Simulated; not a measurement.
SiO₂

```
Si O
1.0
     4.83540    0.00000    0.00000
    -2.41770    4.18758    0.00000
     0.00000    0.00000    5.94222
Si O
3 6
Direct
  0.48258 0.00000 0.33333
  0.00000 0.48258 0.66667
  0.51742 0.51742 0.00000
  0.41453 0.25570 0.20539
  0.74430 0.15883 0.53872
  0.84117 0.58547 0.87205
  0.25570 0.41453 0.79461
  0.15883 0.74430 0.46128
  0.58547 0.84117 0.12795
```

Space group P3₁21; a point of a scan over the structure, not its minimum; changed on purpose from its base cell (shift of Si1 along [1 0 0], its symmetry partners moved alike: +0.030 A in the relaxed cell; c/a of the conventional cell at fixed volume 1.2289); not relaxed (largest force 0.8 eV/Å); PAW files of the earlier set (soft_1).

These are results of an electronic-structure code, DFT PBE, scalar-relativistic, plane waves, PAW, not measurements.

The density is the valence pseudo-density of a PAW calculation; it isn't the true density close to the nuclei.

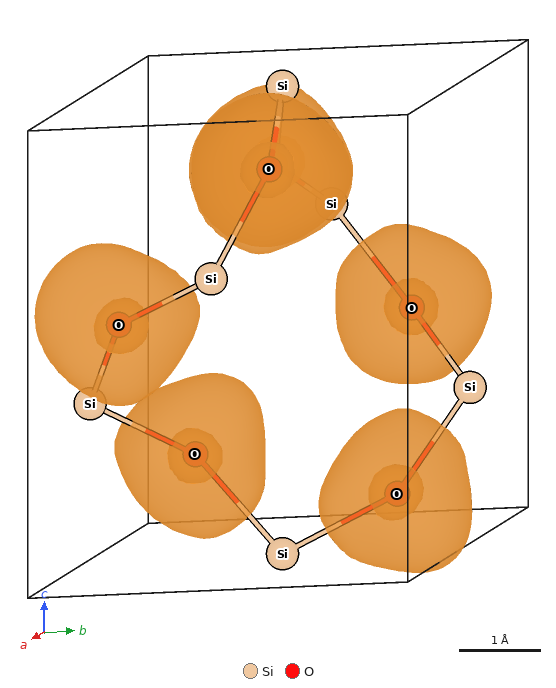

Figure 1. Isosurface of the electron localisation function at 0.65 (orange), seen slightly off an axis. Only the valence region is drawn (cores and ρ < 0.01 e/Å³ removed). Sticks mark near contacts.

Describe the localisation domains.

Answer. The surface consists of six regions on O in which the atom's valence shell and bonds are merged, counted in one cell of 9 atoms. Any copies at cell faces, edges or corners count once. Along the contacts the grid gives the following. Si–O (1.62 Å): the ELF peaks at about 0.85 between the atoms (a polar covalent bond).

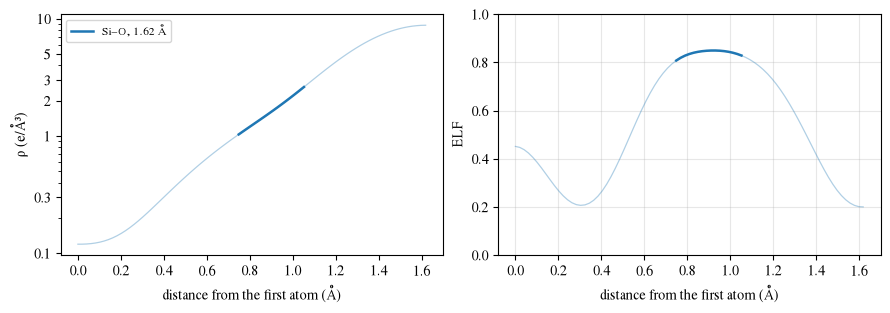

Figure 2. Valence electron density and ELF along straight lines between neighbouring atoms. Thin, pale parts lie inside the atomic spheres.

What can be read from the curves?

Answer. Si–O (1.62 Å): ρ is about 1.2 e/Å³ halfway; the ELF peaks at about 0.85 between the atoms, as expected for a polar covalent bond.

Does the calculation give a band gap?

Answer. It is gapped, with a Kohn–Sham gap of 5.5 eV on the k-point mesh, an upper bound to the gap of this method.

The PBE single point behind this (9 atoms in its input) needed 2.5 s of wall time on 2 threads of AMD EPYC 9R45 (Zen 5), with a peak memory of 0.46 GiB. Launch command: `dft run input.yaml --threads 2 --pin off --max-ram 4096MiB --backend cpu --events-out ev --progress --plain --runs-dir out`. The host was shared, so the time is rough. The program was a development build.
